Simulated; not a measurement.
## Quasiparticle gap of Te2Mo (2H monolayer)

Wanted: the fundamental gap of Te2Mo (2H monolayer) with a many-body correction, and what it costs.

Method: HSE06, then G0W0 on it, plane waves, PAW.

**Experimental background.**

- Gap 1.352 ± 0.003 eV: free-particle direct gap at K; magneto-absorption of Rydberg excitons; 4 K; monolayer (exfoliated monolayer encapsulated in hBN; kappa assumed 4.4) (“Revealing exciton masses and dielectric properties of monolayer semiconductors with high magnetic fields”, 2019, pmc:6744484).

- Gap 1.175 eV: optical gap, A:1s exciton energy at zero field; optical transmission; 4 K; monolayer (exfoliated monolayer encapsulated in hBN) (“Revealing exciton masses and dielectric properties of monolayer semiconductors with high magnetic fields”, 2019, pmc:6744484).

- Gap 1.9 eV: quasiparticle gap from dI/dV spectrum; scanning tunneling spectroscopy; 9 K; monolayer (MBE-grown monolayer on HOPG, 1H domain) on HOPG (“Electronic Janus lattice and kagome-like bands in coloring-triangular MoTe2 monolayers”, 2023, pmc:10562484).

- Gap 1.1 eV: direct optical gap (A exciton) from PL; photoluminescence; 300 K; monolayer (exfoliated monolayer on 90 nm SiO2/Si) on SiO2/Si (“Direct versus indirect band gap emission and exciton-exciton annihilation in atomically thin molybdenum ditelluride (MoTe2)”, 2016, arxiv:1602.03071).

Report form: the programs' logs are mostly left out.

In doubt: masses and optical values from hybrid runs of this build are listed as unsure (step 3), which bears on the screening that GW takes from such a start.

**1. Starting point**

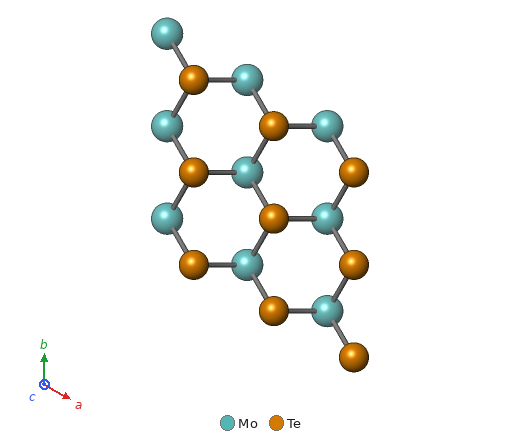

Start, viewed from above; molybdenum teal, tellurium orange. 3×3×1 cells are drawn.

The cell holds 3 atoms: 1 Mo and 2 Te. Cell: a = 3.555 Å, b = 3.555 Å, c = 30.400 Å, α = 90.0°, β = 90.0°, γ = 120.0°. Vacuum lies along c.

The structure was relaxed with PBE. The runs that relaxed it are not among those shown. Spin-orbit coupling is left out unless a step names it. The default PAW set here is soft_2. Its files were made with PBE. The Coulomb interaction is cut off across the vacuum.

**2. The starting point: HSE06**

The screened hybrid is the usual rung above semilocal functionals: a quarter of exact exchange, cut off beyond a few ångström.

This step: DFT, HSE06, plane waves, PAW.

Input file input.yaml:

```yaml
crystal:
  lattice:
    - [3.5550178363, 0.0, 0.0]
    - [-1.7775089182, 3.0787357571, 0.0]
    - [0.0, 0.0, 30.4]
  atoms:
    - { symbol: Mo, position: [0.3333333333, 0.6666666667, 0.5] }
    - { symbol: Te, position: [0.6666666667, 0.3333333333, 0.5594686411] }
    - { symbol: Te, position: [0.6666666667, 0.3333333333, 0.4405313589] }
  periodic: [true, true, false]
kpoints:
  mp_grid: { grid: [6, 6, 1] }
  band_path:
    path: [[0.0, 0.0, 0.0], [0.5, 0.0, 0.0], [0.3333333333, 0.3333333333, 0.0]]
    npoints: 1
hamiltonian:
  xc: hse06
scf:
  occupations: { method: fixed }
  n_extra_bands: 5
  convergence: { dr2_threshold: 1.0e-10 }
output:
  eigenvalues: true
```

Command:

```sh
dft run input.yaml --threads 3 --pin off --max-ram 92160MiB --backend cuda --events-out ev --progress --plain --runs-dir out --devices 1 --max-vram 13GiB
```

Wall time 26 s (1 × NVIDIA H100 80GB HBM3 (shared by 6 runs) with 3 threads of AMD EPYC 7R13 (Zen 3), shared host); peak memory 1.6 GiB.

Numbers from this step:

```yaml
gap: 1.494 eV
valence_top_at: K
conduction_bottom_at: K
least_direct_gap: 1.494 eV
cell_height: 30.40 Å
thickness_between_outer_atoms: 3.616 Å
ionisation_potential_top_face: 5.196 eV
electron_affinity_top_face: 3.702 eV
exact_exchange_fraction: 0.25
```

The gap is direct, at (0.333, 0.333, 0.000).

**3. One-shot GW**

G0W0 replaces the xc potential by the self-energy, built once from these orbitals. Only a window of levels is corrected, while the sums run over the empty bands that the input names.

This step: G0W0 on HSE06, plane waves, PAW.

input.yaml, the sections that differ from step 2:

```yaml
kpoints:
  mp_grid: { grid: [9, 9, 1] }
scf:
  occupations: { method: fixed }
gw:
  n_empty_bands: 405
  ecut_chi: 66.0
  qp_bands: [v2, c2]
  qp_kpoints: band_edges
  screening: { model: contour_deformation }
# crystal, hamiltonian: as in step 2
# output: removed
```

The job ended after 3.1 min (1 × NVIDIA H100 80GB HBM3 (shared by 6 runs) with 3 threads; peak memory 2.9 GiB).

This step gave:

* bands summed: 428
* plane waves in the screening matrix: 419
* q-points in the mesh: 81
* G0W0 gap on the mesh: 1.802 eV
* k of the valence top: 0.3333, 0.3333, 0
* k of the conduction bottom: 0.3333, 0.3333, 0
* starting gap on the mesh: 1.490 eV
* Z at the valence top: 0.7242
* Z at the conduction bottom: 0.7192
* least direct G0W0 gap on the computed points: 1.802 eV

The gap on the mesh goes from 1.49 eV to 1.80 eV, a correction of +0.31 eV. Between the two edge states, bare exchange in place of the xc potential would open the gap by 3.91 eV, and correlation takes back 3.60 eV.

Limits: finite bands, cutoff and mesh; coarse mesh for a sheet; no spin-orbit coupling. v1 is the top filled band, c1 the lowest empty one. Levels before and after the correction, in eV, zero at the valence-band top of each column:

|  | conduction bottom | valence top |
| --- | --- | --- |
| HSE06 | 1.49 | 0.00 |
| G0W0 | 1.80 | 0.00 |

|  | level | occupation | energy (eV) |
| --- | --- | --- | --- |
| HSE06 | (0.333 0.333 0) v2 | 2 | -2.045 |
| HSE06 | (0.333 0.333 0) v1 | 2 | 0.000 |
| HSE06 | (0.333 0.333 0) c1 | 0 | 1.490 |
| HSE06 | (0.333 0.333 0) c2 | 0 | 2.389 |
| G0W0 | (0.333 0.333 0) v2 | 2 | -2.103 |
| G0W0 | (0.333 0.333 0) v1 | 2 | 0.000 |
| G0W0 | (0.333 0.333 0) c1 | 0 | 1.802 |
| G0W0 | (0.333 0.333 0) c2 | 0 | 2.629 |

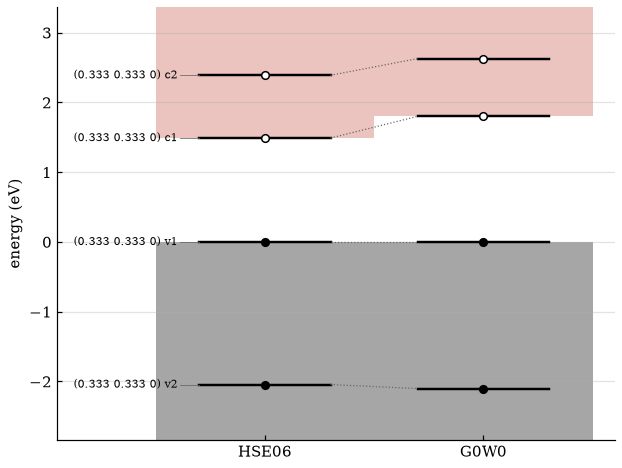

Levels before and after the correction. Shaded: valence and conduction bands. Filled marks are occupied levels, open marks empty ones.

How the two edges are built up, in eV (the quasiparticle level is the starting level plus Σx plus Σc less Vxc):

```
 run               edge  start      Σx     Σc     Vxc     Z     QP
G0W0        valence top  -5.19  -18.07   0.20  -18.07  0.72  -4.99
G0W0  conduction bottom  -3.70  -15.15  -3.40  -19.06  0.72  -3.19
```

For a hybrid start, Vxc holds its share of exact exchange.

**4. What came out**

* HSE06 gap: 1.49 eV, direct
* G0W0 gap on the mesh: 1.80 eV, from k = (0.333, 0.333, 0.000) to k = (0.333, 0.333, 0.000)
* GW settings: 9×9×1 mesh, 405 empty bands, screening to 66 eV
* known limits: not at the basis limit; coarse mesh for a sheet; no spin-orbit coupling

**Reading.** The correction moves the gap on the mesh from 1.49 eV to 1.80 eV (+0.31 eV): the valence edge shifts by +0.21 eV and the conduction edge by +0.52 eV on the run's own scale; in a sheet such absolute shifts are far from their band limit. Z is 0.72 and 0.72 at the edges, as usual for well-defined quasiparticles. The GW step took 3.1 min, about 7.3 times the 26 s of the HSE06 step. Bands and cutoff are finite, so the gap is not at the basis limit. The miss can reach some tenths of an eV and take either sign; the mesh is an error of its own. Against experiment, by G0W0@HSE06: the direct gap of 1.80 eV lies +0.45 eV from the measured 1.352 ± 0.003 eV (electronic, 4 K, encapsulated, 2019); the direct gap of 1.80 eV lies +0.63 eV from the measured 1.175 eV (exciton, 4 K, encapsulated, 2019); the gap of 1.80 eV lies −0.10 eV from the measured 1.9 eV (electronic, 9 K, on HOPG, 2023); the direct gap of 1.80 eV lies +0.70 eV from the measured 1.1 eV (exciton, 300 K, on SiO2/Si, 2016). An exciton line or allowed optical edge lies below the quasiparticle gap by the binding energy; a forbidden edge can push the onset above it. The computed sheet is free-standing; a substrate or cover screens it further and lowers both gap and binding, while the exciton line moves little. The calculation has static nuclei and no excitons; a measured gap holds zero-point and thermal motion, which mostly lowers it. With atoms this heavy the missing spin-orbit coupling can matter too. The mesh in the plane is coarse for a sheet; gap and any exciton binding can still move on denser ones.

[Paths, hosts, dates, memory and timing lines, banners, echoed tables and standing remarks are left out of the program output.]

[Logs are printed without paths, hosts, clocks, repeated set-up lines and the standing remarks that a program may print on its own settings, such as how far it seeks lower states.]

[Runs of the session that timed out or met a known fault of the program may be left out.]

[Cells called generated may have been cut or substituted from an entry of the Crystallography Open Database or the Materials Project.]

[Hosts, paths, dates, database ids (printed as entryN), source tags and the programs' standing remarks are cut or masked in the printed files.]
